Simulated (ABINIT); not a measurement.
# Excitons of AgCl (Fm-3m): kernels and approximations, part 2 of 3

Aim: the absorption spectrum of AgCl (Fm-3m) with electron-hole interaction, and what each part of the kernel does.

ABINIT 10.8.3; PBE and many-body steps on it, plane waves. Known limits of the many-body steps: not at the basis limit; d shell near the gap, gap tends to lie low; no spin-orbit coupling; coarse k mesh; bindings not settled in the k mesh.

So far. Step 5 (Excitons): The lowest state lies at 3.772 eV, 0.561 eV under the direct gap. Step 6 (Triplet (no exchange term)): The lowest triplet lies at 3.701 eV; without spin-orbit coupling triplets are dark, so no spectrum is read.

## (7) Beyond Tamm-Dancoff

Level of this step: Bethe-Salpeter equation on PBE with a scissors shift, plane waves, norm-conserving pseudopotentials (ABINIT).

Input file run.abi:

```
acell 3*1.0 Angstrom
rprim 
  0.000000000000 2.798500000000 2.798500000000
  2.798500000000 0.000000000000 2.798500000000
  2.798500000000 2.798500000000 -0.000000000000
ntypat 2
znucl 47 17
natom 2
typat 1 2
xred 
  0.000000000000 0.000000000000 0.000000000000
  0.500000000000 0.500000000000 0.500000000000
pp_dirpath "pseudos"
pseudos "Ag.upf, Cl.upf"
ecut 37
ngkpt 4 4 4
nshiftk 1
shiftk 0 0 0
kptopt 1
chksymbreak 0
istwfk *1
occopt 1
irdwfk 1
optdriver 99
bs_calctype 1
mbpt_sciss 1.209 eV
bs_loband 6
nband 15
bs_exchange_term 1
bs_coulomb_term 11
bs_coupling 1
bs_algorithm 1
bs_freq_mesh 0 8 0.05 eV
zcut 0.15 eV
ecuteps 4
ecutwfn 18.5
inclvkb 2
irdscr 1
indata_prefix "in"
outdata_prefix "out"
tmpdata_prefix "tmp"
```

On the command line:

```
OMP_NUM_THREADS=1 mpirun -n 8 abinit run.abi > log
```

Numbers of over 12 decimals in the logs are rounded to 6 here.

The program printed:

```text
.Version 10.8.3 of ABINIT. v10.8.2 released Aug 2026.

 Symmetries : space group Fm -3 m (#225); Bravais cF (face-center cubic)
[... echo of the input left out ...]
== DATASET  1 ==================================================================
-   mpi_nproc: 8, omp_nthreads: 1 (-1 if OMP is not activated)

--- !DatasetInfo
iteration_state: {dtset: 1, }
dimensions: {natom: 2, nkpt: 8, mband: 15, nsppol: 1, nspinor: 1, nspden: 1, mpw: 1158, }
cutoff_energies: {ecut:  18.5, pawecutdg:  -1.0, }
electrons: {nelect:   2.60000000E+01, charge:   0.00000000E+00, occopt:   1.00000000E+00, tsmear:   1.00000000E-02, }

 Exciton: Calculation of dielectric properties by solving the Bethe-Salpeter equation
 in frequency domain and reciprocal space on a transitions basis set.
 Based on a program developed by L. Reining, V. Olevano, F. Sottile,
 S. Albrecht, and G. Onida. Incorporated in ABINIT by M. Giantomassi.

.Using double precision arithmetic ; gwpc =  8

[... cell and pseudopotentials left out ...]
--------------------------------------------------------------------------------

 ==== K-mesh for the wavefunctions ====
 Number of points in the irreducible wedge :     8
[... list of points left out ...]
 Together with 48 symmetry operations and time-reversal symmetry
 yields    64 points in the full Brillouin Zone.

 ==== Q-mesh for the screening function ====
 Number of points in the irreducible wedge :     8
[... list of points left out ...]
 Together with 48 symmetry operations and time-reversal symmetry
 yields    64 points in the full Brillouin Zone.

 vcoul_init : cutoff-mode = AUXILIARY_FUNCTION
 q-points for optical limit:   1
     1)      0.000010    0.000020    0.000030
 setmesh: FFT mesh size selected  =    24x   24x   24
[...]
q = (  0.000000  0.000000  0.971882) [r.l.u.]
 q = (  0.000000  0.841675  0.841675) [r.l.u.]
 q = (  0.841675  0.000000  0.841675) [r.l.u.]
 q = (  0.841675  0.841675  0.000000) [r.l.u.]
 Number of electrons calculated from density =   25.9693; Expected =   26.0000
 average of density, n =  0.087793
 r_s =    1.3958
 omega_plasma =   28.5815 [eV]

. Writing resonant excitonic Hamiltonian on file out_BSR; file size=   0.01 [Gb].
. Writing coupling excitonic Hamiltonian on file out_BSC; file size=   0.01 [Gb].
. Direct diagonalization of the full excitonic Hamiltonian, Matrix size= 2048
. Using LAPACK sequential version to solve FHv = ev with H positive definite.
 First excitonic eigenvalue:    3.77 [eV].
 Last  excitonic eigenvalue:   13.76 [eV].

 GW  direct gap       4.33  0.00 [eV]
 EXC direct gap       3.77  0.00 [eV]
 EXC binding energy   0.56  0.00 [eV]

 Excitonic eigenvalues up to the GW energy gap [eV]
*** (  3.77  0.00)
*** (  3.77  0.00)
*** (  3.77  0.00)
[...]
*** (  4.27  0.00)
*** (  4.28  0.00)

 Macroscopic dielectric function:
 omega [eV] <KS_RPA_nlf>  <GW_RPA_nlf>  <BSE>
   0.0000   4.2376   0.0000   3.6006   0.0000   3.9918   0.0000
   0.0500   4.2380   0.0023   3.6008   0.0011   3.9921   0.0018
   0.1000   4.2392   0.0046   3.6013   0.0021   3.9930   0.0035
[...]
0.4000   4.2621   0.0186   3.6120   0.0087   4.0108   0.0144
   0.4500   4.2686   0.0210   3.6151   0.0098   4.0159   0.0163

 Writing KS-RPA macroscopic dielectric function without local fields to file: out_RPA_NLF_MDF
 Writing GW-RPA macroscopic dielectric function without local fields to file: out_GW_NLF_MDF
 Writing EXC Macroscopic dielectric function to file: out_EXC_MDF

== END DATASET(S) ==============================================================
================================================================================

 -outvars: echo values of variables after computation  --------
           etotal      0.0000000000E+00
            nband          15
             nkpt           8
          spgroup         225
 [... the other variables as echoed above ...]

 Calculation completed.
```

The job ended after 59 s (8 MPI ranks of Arm Neoverse V2, shared host; peak memory 0.7 GiB).

This step gave:

* direct gap of the transition levels: 4.333 eV
* transitions in the window: 1024
* lowest state: 3.77 eV
* binding of the lowest state below the direct gap: 0.5630 eV
* Coulomb term of one mesh cell: 0.5602 eV

The binding is 1.0 times the screened Coulomb term of one mesh cell (0.56 eV), so it is not shown settled.

The lowest state lies at 3.770 eV, 0.563 eV under the direct gap.

## (8) Dielectric constant by perturbation theory

The response to a uniform field gives ε∞, a yardstick for the screening that GW builds on its mesh.

This step: DFT, PBE, linear response to an electric field, plane waves, norm-conserving pseudopotentials.

Input file run.abi:

```
acell 3*1.0 Angstrom
rprim 
  0.000000000000 2.798500000000 2.798500000000
  2.798500000000 0.000000000000 2.798500000000
  2.798500000000 2.798500000000 -0.000000000000
ntypat 2
znucl 47 17
natom 2
typat 1 2
xred 
  0.000000000000 0.000000000000 0.000000000000
  0.500000000000 0.500000000000 0.500000000000
pp_dirpath "pseudos"
pseudos "Ag.upf, Cl.upf"
ecut 37
ngkpt 8 8 8
nshiftk 1
shiftk 0.5 0.5 0.5
chksymbreak 0
ndtset 3
nband 13
occopt 1
istwfk *1
nstep 60
tolwfr1 1e-18
iscf2 -3
rfelfd2 2
kptopt2 2
getwfk2 1
tolwfr2 1e-18
rfelfd3 3
kptopt3 2
getwfk3 1
getddk3 2
tolvrs3 1e-08
rfdir 1 1 1
nqpt2 1
nqpt3 1
qpt 0 0 0
prtwf3 0
prtden 0
optforces1 0
optstress1 0
kptopt1 1
indata_prefix "in"
outdata_prefix "out"
tmpdata_prefix "tmp"
```

The program printed:

```text
.Version 10.8.3 of ABINIT. v10.8.2 released Aug 2026.

 DATASET    1 : space group Fm -3 m (#225); Bravais cF (face-center cubic)
[... echo of the input left out ...]
== DATASET  1 ==================================================================
-   mpi_nproc: 8, omp_nthreads: 1 (-1 if OMP is not activated)

--- !DatasetInfo
iteration_state: {dtset: 1, }
dimensions: {natom: 2, nkpt: 60, mband: 13, nsppol: 1, nspinor: 1, nspden: 1, mpw: 3202, }
cutoff_energies: {ecut:  37.0, pawecutdg:  -1.0, }
[...]
(from electric field response)
   if specified in the inputs, charge neutrality has been imposed
     j1       j2             matrix element
  dir pert dir pert     real part    imaginary part

[...]
2    2   3    4        -0.0000000000         0.0000000000
   3    2   3    4        -1.4536906052         0.0000000000

== END DATASET(S) ==============================================================
================================================================================

 -outvars: echo values of variables after computation  --------
          spgroup         225
 [... the other variables as echoed above ...]

 Calculation completed.
```

Wall time 4.8 min (8 MPI ranks); peak memory 1.2 GiB; 38 min of CPU time.

The field response gives a mean ε∞ of 5.00, which the model screening below takes as its input.

## (9) Model screening

This step: Bethe-Salpeter equation on PBE with a scissors shift, plane waves, norm-conserving pseudopotentials.

Input file run.abi:

```
acell 3*1.0 Angstrom
rprim 
  0.000000000000 2.798500000000 2.798500000000
  2.798500000000 0.000000000000 2.798500000000
  2.798500000000 2.798500000000 -0.000000000000
ntypat 2
znucl 47 17
natom 2
typat 1 2
xred 
  0.000000000000 0.000000000000 0.000000000000
  0.500000000000 0.500000000000 0.500000000000
pp_dirpath "pseudos"
pseudos "Ag.upf, Cl.upf"
ecut 37
ngkpt 4 4 4
nshiftk 1
shiftk 0 0 0
kptopt 1
chksymbreak 0
istwfk *1
occopt 1
irdwfk 1
optdriver 99
bs_calctype 1
mbpt_sciss 1.209 eV
bs_loband 6
nband 15
bs_exchange_term 1
bs_coulomb_term 21
bs_coupling 0
bs_algorithm 2
bs_freq_mesh 0 10 0.1 eV
zcut 0.15 eV
ecuteps 4
ecutwfn 18.5
inclvkb 2
mdf_epsinf 5
irdden 1
bs_haydock_niter 300
bs_haydock_tol -0.02 0
indata_prefix "in"
outdata_prefix "out"
tmpdata_prefix "tmp"
```

The program printed:

```text
.Version 10.8.3 of ABINIT. v10.8.2 released Aug 2026.

 Symmetries : space group Fm -3 m (#225); Bravais cF (face-center cubic)
[... echo of the input left out ...]
== DATASET  1 ==================================================================
-   mpi_nproc: 8, omp_nthreads: 1 (-1 if OMP is not activated)

--- !DatasetInfo
iteration_state: {dtset: 1, }
dimensions: {natom: 2, nkpt: 8, mband: 15, nsppol: 1, nspinor: 1, nspden: 1, mpw: 1158, }
cutoff_energies: {ecut:  18.5, pawecutdg:  -1.0, }
[...]
0.1000   4.2392   0.0046   3.6013   0.0021   4.0124   0.0035
   0.2000   4.2437   0.0092   3.6034   0.0043   4.0159   0.0070
[...]
0.8000   4.3383   0.0396   3.6471   0.0179   4.0882   0.0299
   0.9000   4.3665   0.0456   3.6598   0.0204   4.1095   0.0343

== END DATASET(S) ==============================================================
================================================================================

 -outvars: echo values of variables after computation  --------
           etotal      0.0000000000E+00
            nband          15
             nkpt           8
          spgroup         225
 [... the other variables as echoed above ...]

 Calculation completed.
```

Wall time 13 s (8 MPI ranks); peak memory 0.68 GiB; 1.7 min of CPU time.

This step gave:

```yaml
direct_gap_of_the_transition_levels: 4.333 eV
transitions_in_the_window: 1024
coulomb_term_of_one_mesh_cell: 0.5802 eV
```

The ε₂ has structure finer than the step of the table below, so its rows give means over 0.5 eV, whole bins alone (the curve runs from 0 to 10 eV). Peaks (eV: height): BSE 3.80: 6.82, 4.30: 9.16, 5.60: 12.4, 6.70: 5.96, 9.00: 3.64; no electron-hole interaction 4.90: 8.64, 6.10: 13.1, 7.30: 6.51, 9.60: 4.53; Kohn-Sham, no shift 3.70: 8.49, 4.90: 13.4, 6.10: 6.47, 8.40: 4.50.

Mean over the three Cartesian directions of q; broadening 0.15 eV; transition window only. Limits: finite bands, cutoff and mesh; d shell near the gap, gap tends to lie low; no spin-orbit coupling; coarse k mesh; exciton not shown settled in the k mesh. ε₂ against photon energy; means over each step:

```csv
photon energy (eV),BSE,no electron-hole interaction,"Kohn-Sham, no shift"
0.5,0.0181,0.0110,0.0238
1.0,0.0392,0.0231,0.0526
1.5,0.0678,0.0380,0.0957
2.0,0.113,0.0584,0.178
2.5,0.204,0.0899,0.440
3.0,0.472,0.148,2.40
3.5,2.82,0.292,5.02
4.0,5.89,1.23,3.55
4.5,4.61,3.51,4.06
5.0,3.64,5.29,9.33
5.5,8.96,3.34,3.02
6.0,3.62,8.25,4.57
6.5,3.45,5.13,3.10
7.0,3.29,3.12,1.04
7.5,1.02,4.65,2.69
8.0,1.71,1.45,3.14
8.5,3.08,1.63,3.38
9.0,2.99,3.31,1.21
9.5,1.21,3.61,1.04
```

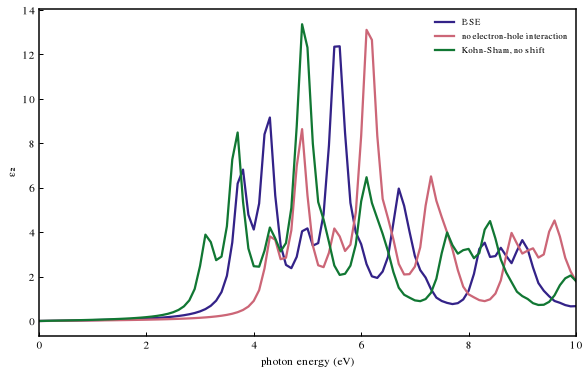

ε₂, plotted against photon energy.

## (10) Empty states on the mesh, 6×6×6 mesh, 27 bands

This step: DFT, PBE, plane waves, norm-conserving pseudopotentials.

Input file run.abi:

```
acell 3*1.0 Angstrom
rprim 
  0.000000000000 2.798500000000 2.798500000000
  2.798500000000 0.000000000000 2.798500000000
  2.798500000000 2.798500000000 -0.000000000000
ntypat 2
znucl 47 17
natom 2
typat 1 2
xred 
  0.000000000000 0.000000000000 0.000000000000
  0.500000000000 0.500000000000 0.500000000000
pp_dirpath "pseudos"
pseudos "Ag.upf, Cl.upf"
ecut 37
ngkpt 6 6 6
nshiftk 1
shiftk 0.11 0.21 0.31
kptopt 3
chksymbreak 0
iscf -2
irdden 1
istwfk *1
nband 27
nbdbuf 4
tolwfr 1e-09
nstep 60
prtvol 0
indata_prefix "in"
outdata_prefix "out"
tmpdata_prefix "tmp"
```

The program printed:

```text
.Version 10.8.3 of ABINIT. v10.8.2 released Aug 2026.

 Symmetries : space group Fm -3 m (#225); Bravais cF (face-center cubic)
[... echo of the input left out ...]
== DATASET  1 ==================================================================
-   mpi_nproc: 8, omp_nthreads: 1 (-1 if OMP is not activated)

--- !DatasetInfo
iteration_state: {dtset: 1, }
dimensions: {natom: 2, nkpt: 216, mband: 27, nsppol: 1, nspinor: 1, nspden: 1, mpw: 3207, }
cutoff_energies: {ecut:  37.0, pawecutdg:  -1.0, }
[...]
0.07256    0.07353    0.08031    0.08169    0.08751    0.19596    0.54459    0.54948
   0.55187    0.61182    0.62350    0.63432    0.64751    0.66332    0.68237    0.87680
   1.05099    1.05443    1.06314
 prteigrs : prtvol=0 or 1, do not print more k-points.

== END DATASET(S) ==============================================================
================================================================================

 -outvars: echo values of variables after computation  --------
            nband          27
             nkpt         216
          spgroup         225
 [... the other variables as echoed above ...]

 Calculation completed.
```

The job ended after 41 s (8 MPI ranks; peak memory 0.78 GiB).

This step gave:

| Quantity | Value |
| --- | --- |
| gap | 1.036 eV |
| k of the valence top | -0.4817, -0.465, -0.4483 |
| k of the conduction bottom | 0.0183, 0.035, 0.0517 |
| least direct gap | 2.951 eV |
| k points computed | 216 |
| lowest point of the top converged band, above the valence top | 14.27 eV |

On this mesh the gap is 1.036 eV.

## (11) Denser, shifted k mesh (6×6×6)

This step: Bethe-Salpeter equation on PBE with a scissors shift, plane waves, norm-conserving pseudopotentials.

Changes to run.abi since step 10:

```diff
@@ -20,10 +20,23 @@
 chksymbreak 0
-iscf -2
+istwfk *1
+occopt 1
+irdwfk 1
+optdriver 99
+bs_calctype 1
+mbpt_sciss 1.209 eV
+bs_loband 6
+nband 15
+bs_exchange_term 1
+bs_coulomb_term 21
+bs_coupling 0
+bs_algorithm 2
+bs_freq_mesh 0 10 0.1 eV
+zcut 0.15 eV
+ecuteps 3
+ecutwfn 18.5
+inclvkb 2
+mdf_epsinf 5
 irdden 1
-istwfk *1
-nband 27
-nbdbuf 4
-tolwfr 1e-09
-nstep 60
-prtvol 0
+bs_haydock_niter 300
+bs_haydock_tol -0.02 0
 indata_prefix "in"
```

The program printed:

```text
.Version 10.8.3 of ABINIT. v10.8.2 released Aug 2026.

 Symmetries : space group Fm -3 m (#225); Bravais cF (face-center cubic)
[... echo of the input left out ...]
== DATASET  1 ==================================================================
-   mpi_nproc: 8, omp_nthreads: 1 (-1 if OMP is not activated)

--- !DatasetInfo
iteration_state: {dtset: 1, }
dimensions: {natom: 2, nkpt: 216, mband: 15, nsppol: 1, nspinor: 1, nspden: 1, mpw: 1139, }
cutoff_energies: {ecut:  18.5, pawecutdg:  -1.0, }
[...]
0.1000   3.9320   0.0037   3.3795   0.0018   3.7872   0.0030
   0.2000   3.9357   0.0074   3.3813   0.0036   3.7902   0.0060
[...]
0.8000   4.0122   0.0319   3.4178   0.0150   3.8514   0.0253
   0.9000   4.0348   0.0366   3.4285   0.0170   3.8693   0.0289

== END DATASET(S) ==============================================================
================================================================================

 -outvars: echo values of variables after computation  --------
           etotal      0.0000000000E+00
            nband          15
             nkpt         216
          spgroup         225
 [... the other variables as echoed above ...]

 Calculation completed.
```

The job ended after 2.3 min (8 MPI ranks; peak memory 4 GiB; 18 min of CPU time).

This step gave:

```
direct gap of the transition levels : 4.160 eV
transitions in the window           : 3456
Coulomb term of one mesh cell       : 0.3868 eV
```

The ε₂ has structure finer than the step of the table below, so its rows give means over 0.5 eV, whole bins alone (the curve runs from 0 to 10 eV). Peaks (eV: height): BSE 3.90: 5.18, 5.30: 9.03; no electron-hole interaction 5.90: 7.03; Kohn-Sham, no shift 4.70: 7.01.

Mean over the three Cartesian directions of q; broadening 0.15 eV; transition window only. Limits: finite bands, cutoff and mesh; d shell near the gap, gap tends to lie low; no spin-orbit coupling; exciton not shown settled in the k mesh. The ε₂ by photon energy; means over each step:

```csv
photon energy (eV),BSE,no electron-hole interaction,"Kohn-Sham, no shift"
0.5,0.0153,0.00914,0.0192
1.0,0.0329,0.0192,0.0421
1.5,0.0559,0.0314,0.0752
2.0,0.0909,0.0477,0.137
2.5,0.155,0.0721,0.328
3.0,0.319,0.115,1.61
3.5,1.37,0.221,2.76
4.0,4.59,0.860,3.19
4.5,4.09,2.52,5.77
5.0,6.02,2.92,6.23
5.5,6.96,4.41,3.93
6.0,4.07,6.65,3.57
6.5,3.10,4.85,3.46
7.0,3.20,3.59,3.18
7.5,2.73,3.54,3.33
8.0,2.60,3.29,2.98
8.5,2.45,3.26,2.67
9.0,2.08,3.14,1.65
9.5,1.38,2.91,1.31
```

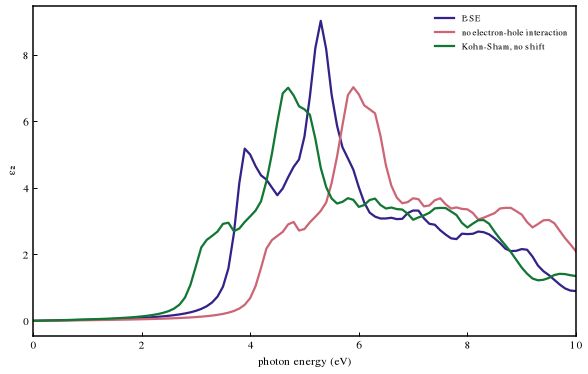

ε₂, plotted against photon energy.

## (12) Empty states on the mesh, 8×8×8 mesh, 27 bands

This step: DFT, PBE, plane waves, norm-conserving pseudopotentials.

Input file run.abi:

```
acell 3*1.0 Angstrom
rprim 
  0.000000000000 2.798500000000 2.798500000000
  2.798500000000 0.000000000000 2.798500000000
  2.798500000000 2.798500000000 -0.000000000000
ntypat 2
znucl 47 17
natom 2
typat 1 2
xred 
  0.000000000000 0.000000000000 0.000000000000
  0.500000000000 0.500000000000 0.500000000000
pp_dirpath "pseudos"
pseudos "Ag.upf, Cl.upf"
ecut 37
ngkpt 8 8 8
nshiftk 1
shiftk 0.11 0.21 0.31
kptopt 3
chksymbreak 0
iscf -2
irdden 1
istwfk *1
nband 27
nbdbuf 4
tolwfr 1e-09
nstep 60
prtvol 0
indata_prefix "in"
outdata_prefix "out"
tmpdata_prefix "tmp"
```

The program printed:

```text
.Version 10.8.3 of ABINIT. v10.8.2 released Aug 2026.

 Symmetries : space group Fm -3 m (#225); Bravais cF (face-center cubic)
[... echo of the input left out ...]
== DATASET  1 ==================================================================
-   mpi_nproc: 8, omp_nthreads: 1 (-1 if OMP is not activated)

--- !DatasetInfo
iteration_state: {dtset: 1, }
dimensions: {natom: 2, nkpt: 512, mband: 27, nsppol: 1, nspinor: 1, nspden: 1, mpw: 3208, }
cutoff_energies: {ecut:  37.0, pawecutdg:  -1.0, }
[...]
0.07254    0.07345    0.07929    0.08041    0.08469    0.19431    0.54768    0.55068
   0.55201    0.62048    0.62069    0.63673    0.64528    0.65964    0.67392    0.87460
   1.05768    1.05956    1.06578
 prteigrs : prtvol=0 or 1, do not print more k-points.

== END DATASET(S) ==============================================================
================================================================================

 -outvars: echo values of variables after computation  --------
            nband          27
             nkpt         512
          spgroup         225
 [... the other variables as echoed above ...]

 Calculation completed.
```

It took 93 s on 8 MPI ranks; peak memory 1.2 GiB; 12 min of CPU time.

Numbers from this step:

| Property | Result |
| --- | --- |
| gap | 0.9864 eV |
| k of the valence top | -0.4862, -0.4737, -0.4612 |
| k of the conduction bottom | 0.0138, 0.0263, 0.0388 |
| least direct gap | 2.974 eV |
| k points computed | 512 |
| lowest point of the top converged band, above the valence top | 14.04 eV |

On this mesh the gap is 0.986 eV.

(Part 2 of 3 ends here.)

[Paths, hosts, dates, memory and timing lines, banners, echoed tables and standing remarks are left out of the program output.]

[Logs are printed without paths, hosts, clocks, repeated set-up lines and the standing remarks that a program may print on its own settings, such as how far it seeks lower states.]

[Runs of the session that timed out or met a known fault of the program may be left out.]

[Hosts, paths, dates, database ids (printed as entryN), source tags and the programs' standing remarks are cut or masked in the printed files.]

[G0W0 gaps are taken among the corrected bands and points alone; a level outside them can change the order at an edge.]

[Where the unnamed code stands beside ABINIT at settings called matched, ABINIT's density can come from a denser mesh and the files from another edition; pairs whose starting gaps differed by over 0.03 eV were left out, so agreement reads better than it is.]
